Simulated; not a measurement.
# Na_i (void) in SiC (P6_3mc), charge +1, part 2 of 2

One charge state (+1) of a interstitial in SiC (P6_3mc), run in a cell of 108 host atoms with 1 Na put in.

Plane-wave PAW DFT, r2SCAN; relaxation and single points of a defect supercell at fixed charge in a uniform background.

So far: Starting point; Relaxation, r2SCAN.

### Step 3. Single point on the relaxed structure

Level of this step: plane-wave PAW DFT, r2SCAN; single point of a charged defect supercell on the structure relaxed with r2SCAN; PAW set soft_1.

Defect states can disperse in a cell of this size, so the energy is taken again at a 2×2×2 shifted mesh, on the relaxed structure. This run also reports how far each state near the gap is spread.

The sampling is now a 2×2×2 shifted mesh.

qp1.point/input.yaml

```yaml
crystal:
  checkpoint: "../qp1.relax.run"
  host: checkpoint
total_charge: 1
basis:
  ecutwfc: 500
  xc_grid: 2
hamiltonian:
  xc: r2scan
  pseudopotentials: { kind: paw, paw: { folder: soft_1 } }
kpoints:
  mp_grid: { grid: [2, 2, 2], shift: [0.5, 0.5, 0.5] }
scf:
  occupations: { method: fermi_dirac, width: 0.01 }
  max_iter: 60
output:
  forces: true
  eigenvalues: true
  charged_corrections:
    epsilon: [7.09, 7.09, 7.35]
    static_epsilon: [10.43, 10.43, 10.95]
    defect_position: [0.111111, 0.222222, 0.437048]
  eigenstates: { localisation: true }
  populations: true
  band_densities: [{ bands: [v1, v1] }, { bands: [c1, c1] }]
  write_density: true
  write_potential: true
  volumetric_format: npy
checkpoint:
  read: "../qp1.relax.run"
  write: "../qp1.point.run"
  compress: false
  write_wavefunctions: false
  write_every: 100000
```

Launch:

```
dft run input.yaml --threads 4 --pin off --max-ram 15073MiB --backend cpu --events-out ev --progress --plain --runs-dir out
```

Numbers of over 12 decimals in the logs are rounded to 6 here.

The log of the run:

```text
[...]
crystal.checkpoint: the structure is that of <dir>, a `relax` run, at its step 6: its result, under r2scan at a charge of 1 e; 109 atoms read, 0 with a starting moment; crystal.structure_sha256 for this input is
[...]
Crystal: 109 atoms, lattice volume = 1116.095 Å³
Basis set: ecut = 500 eV, 28399 PW (Γ), exchange–correlation on 144×144×240 points (8 copies of the dense FFT grid, shifted against one another)
Bands: 329, of which v1, the nominal top of the filled ones, is band 220 counted from 1 (219 counted from 0)
Symmetry: 1 space group operations
[...]
k-points: 4 of 8 (time reversal used)
[...]
SCF iter   6: F=-49625.779287 eV  HF=-49625.779287 eV  |F-HF|=8.27e-9  |Δ(HF+E_count)|=   3.56e-8  Δρ=1.95e-6  dr2=4.14e-8  dr2_τ=4.75e-9  ethr=2.27e-11  ⟨swp⟩=15.8  Hψ=10295  notcnv=0
SCF 1 converged in 6 iterations: F = -49625.779287 eV  dr2 = 4.14e-8
[...]
SCF converged after 6 iterations
Free energy (F): -49625.779287 eV
[...]
Internal energy: -49625.779287 eV  (E = F + TS)
E sigma→0 (E₀):  -49625.779287 eV
Fermi energy:    10.807018 eV
[...]
--- Forces (eV/Å), atoms counted from 1 ---
  atom   1  Si     0.04346113    -0.02219500     0.03420387
  atom   2  Si    -0.01761893     0.01319206     0.01846800
  [... 2 atoms left out ...]
  atom   5  Si     0.05607481     0.02607402     0.01828720
  [... 2 atoms left out ...]
  atom   8  C      0.08043735     0.02830464    -0.01726533
  [... 2 atoms left out ...]
  atom  11  C     -0.00829598     0.00297724    -0.00760574
  [... 5 atoms left out ...]
  atom  17  Si     0.03839276    -0.02460257     0.00172329
  [... 2 atoms left out ...]
  atom  20  C      0.02578508    -0.01678341    -0.03554905
  [... 2 atoms left out ...]
  atom  23  C     -0.02140325     0.01047857    -0.01746703
  [... 29 atoms left out ...]
  atom  53  Si     0.00505044    -0.06413346     0.01670528
  [... 2 atoms left out ...]
  atom  56  C      0.01890968    -0.08264115    -0.01780282
  [... 26 atoms left out ...]
  atom  83  C     -0.02488672     0.01194560    -0.01538986
  [... 25 atoms left out ...]
  atom 109  Na     0.02040451    -0.01293096     0.00580060
  max |Σ_I F_I| component: 5.81e-2 eV/Å
[...]
F Makov-Payne    = n/a  (the rows are of the electrons' constant alone; dft place-levels tells what screens the charge)
[...]
--- Band table (eV) ---
[...]
[... further k-points left out ...]
--- Löwdin populations: 109 sites ---
  site symbol       q [e]
     0     Si      2.9254
     1     Si      2.9891
  [... 2 atoms left out ...]
     4     Si      3.0226
  [... 2 atoms left out ...]
     7      C      4.9886
  [... 2 atoms left out ...]
    10      C      4.9708
  [... 5 atoms left out ...]
    16     Si      3.0221
  [... 2 atoms left out ...]
    19      C      4.9886
  [... 2 atoms left out ...]
    22      C      4.9717
  [... 29 atoms left out ...]
    52     Si      3.0226
  [... 2 atoms left out ...]
    55      C      4.9886
  [... 26 atoms left out ...]
    82      C      4.9718
  [... 25 atoms left out ...]
   108     Na      8.1465
  spilling = 0.009982 (of n_electrons = 440.000000)
--- Band densities, each state counted as filled ---
  window                                       electrons  max residual (eV)  cut levels
  bands: [v1, v1]                               2.000000             2.5e-9           0
  bands: [c1, c1]                               2.000000             2.8e-4           0
```

Wall time 3.5 min (4 threads of Arm Neoverse V1, shared host); peak memory 8.1 GiB; 14 min of CPU time.

Reading the cycles: dr2 is the Hartree energy of the density residual (eV), the measure of convergence; HF is the Harris–Foulkes estimate of the energy, which meets the free energy F at convergence.

Under r2SCAN at a 2×2×2 shifted mesh the largest force component on this structure is 0.08 eV/Å.

From eigenstates.tsv, first k-point; energies on the run's zero. The participation number counts the atoms that a state is spread over, of 109; bands count from 0.

| spin | band | energy (eV) | occupation | participation | largest share on | share |
| --- | --- | --- | --- | --- | --- | --- |
| both | 214 | 8.799 | 2.00 | 65.8 | C48 | 0.03 |
| both | 215 | 8.895 | 2.00 | 69.9 | C104 | 0.03 |
| both | 216 | 9.036 | 2.00 | 81.4 | C45 | 0.02 |
| both | 217 | 9.051 | 2.00 | 80.1 | C72 | 0.02 |
| both | 218 | 9.142 | 2.00 | 70.7 | C19 | 0.03 |
| both | 219 | 9.270 | 2.00 | 79.2 | C96 | 0.02 |
| both | 220 | 12.313 | 0.00 | 86.5 | Si53 | 0.02 |
| both | 221 | 12.368 | 0.00 | 100.8 | Si87 | 0.02 |
| both | 222 | 12.598 | 0.00 | 89.6 | Si4 | 0.02 |
| both | 223 | 12.637 | 0.00 | 96.6 | Si16 | 0.02 |
| both | 224 | 12.914 | 0.00 | 103.9 | Si89 | 0.01 |

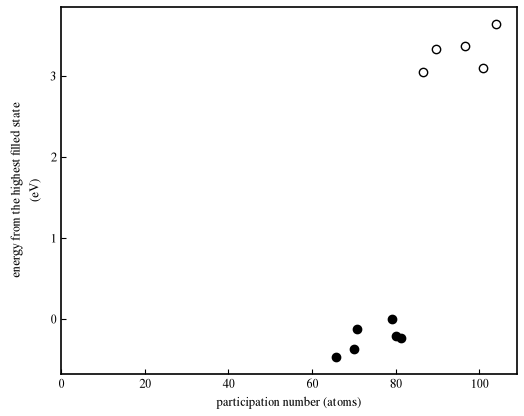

States next to the filling edge at the first k-point: energy against spread. Filled marks are occupied, open marks empty.

Under r2SCAN at the first k-point of a 2×2×2 shifted mesh, the highest filled state is spread over 79 of 109 atoms, and the lowest empty one, 3.04 eV above it, is spread over 87 of 109 atoms.

Löwdin populations of the atoms near the centre, and their excess over far atoms of the same element, which can also hold differences between inequivalent host sites (the log counts sites from 0):

| atom | distance from the centre (Å) | electrons | excess |
| --- | --- | --- | --- |
| Na109 | 0.02 | 8.146 | - |
| C8 | 2.07 | 4.989 | 0.015 |
| C56 | 2.07 | 4.989 | 0.015 |
| C20 | 2.08 | 4.989 | 0.015 |
| Si5 | 2.19 | 3.023 | 0.089 |
| Si53 | 2.19 | 3.023 | 0.089 |
| Si17 | 2.19 | 3.022 | 0.088 |
| C11 | 2.38 | 4.971 | -0.003 |

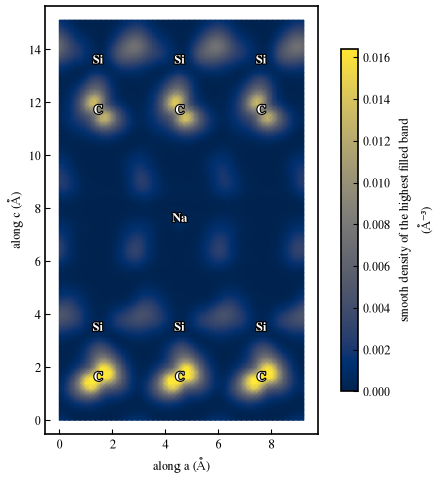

Smooth density of the highest filled band in the ac plane at fractional y = 0.222, through the centre, with atoms of Si and C and Na within 0.45 Å of it.

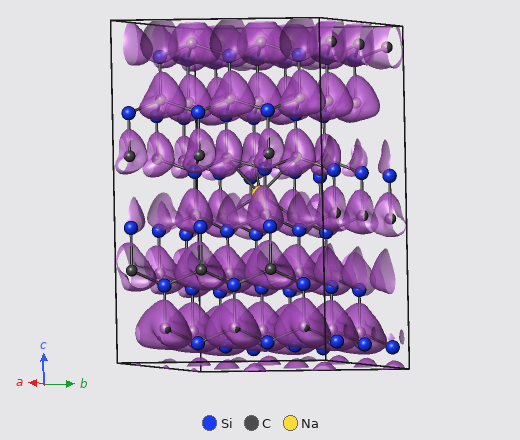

Surface of smooth density of the highest filled band = 0.0028 Å⁻³, which holds about 70 % of the integral of its size.

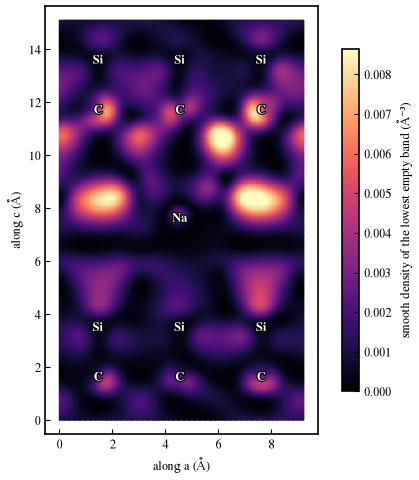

Smooth density of the lowest empty band in the ac plane at fractional y = 0.222, through the centre, with atoms of Si and C and Na within 0.45 Å of it.

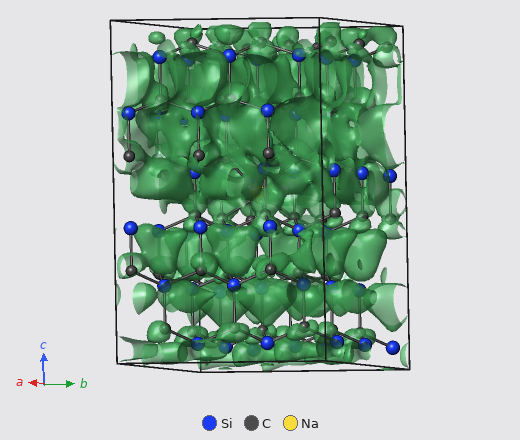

Surface of smooth density of the lowest empty band = 0.0018 Å⁻³, which holds about 70 % of the integral of its size.

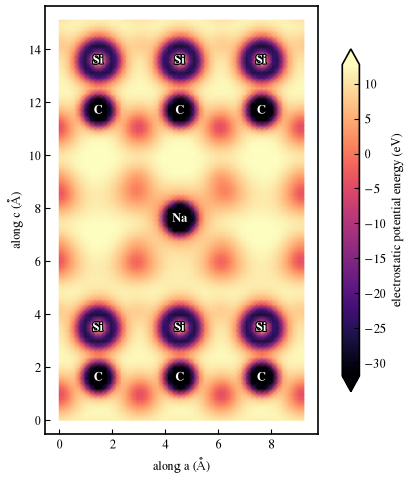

Electrostatic potential energy in the ac plane at fractional y = 0.222, through the centre, with atoms of Si and C and Na within 0.45 Å of it. With pseudopotentials it is smooth inside the atoms' cores, unlike the true potential.

From the caveats of place-levels on the r2SCAN run of this state at a 2×2×2 shifted mesh, each cut to its opening words:

- charge +1: how wide its charge is, is not read beside other atoms or cores, and a band state would take no correction

### Step 4. Summary of results

| Property | Result |
| --- | --- |
| charge | +1 |
| total moment | none, the run has no spin polarisation |
| energy gained in the first finished relaxation of this state as set up | 6.67 eV, from the start as set up |
| largest displacement from the places given at the start | 0.18 Å |
| neighbours of Na109 | C 2.08, C 2.08, C 2.08, Si 2.18, Si 2.18, Si 2.18 Å |
| highest filled state at the first k-point | spread over 79 of 109 atoms |
| lowest empty state at the first k-point | 3.04 eV above it, spread over 87 of 109 atoms |

**Reading.** At charge +1 the cell relaxes by 6.67 eV from its start (a figure that depends in part on that start) in its first finished relaxation; after the last one (r2SCAN) atoms stand up to 0.18 Å from the places given at the start; at the first k-point the highest filled state is spread over 79 of 109 atoms and the lowest empty one lies 3.04 eV above it. place-levels (r2SCAN) holds charge +1 at 0 μB, and puts (+1/0) at 2.41 eV (with band filling) above the valence top, with a gap of 2.37 eV. The energy fell by 6.669 eV from the randomly displaced start; against the sites as typed, Si17 ends farthest off, by 0.18 Å, once the mean shift is taken out. Against a neutral run at the same places, place-levels reads the difference in charge as wide (3.79 Å where it is widest against the cell, wide from 1.39 Å); the carrier so read can be that of either run. Limits: r2SCAN makes the gap too small and tends to spread out bound carriers.

[Logs are printed without paths, hosts, clocks, repeated set-up lines and the standing remarks that a program may print on its own settings, such as how far it seeks lower states.]

[Hosts, paths, dates, database ids (printed as entryN), source tags and the programs' standing remarks are cut or masked in the printed files.]

[A defect's name tells the site on which it was built; relaxed atoms can leave that site.]

[For some hosts the program warned that the k-mesh of the response run may be too coarse for force constants and the static dielectric constant; such warnings are not shown here.]
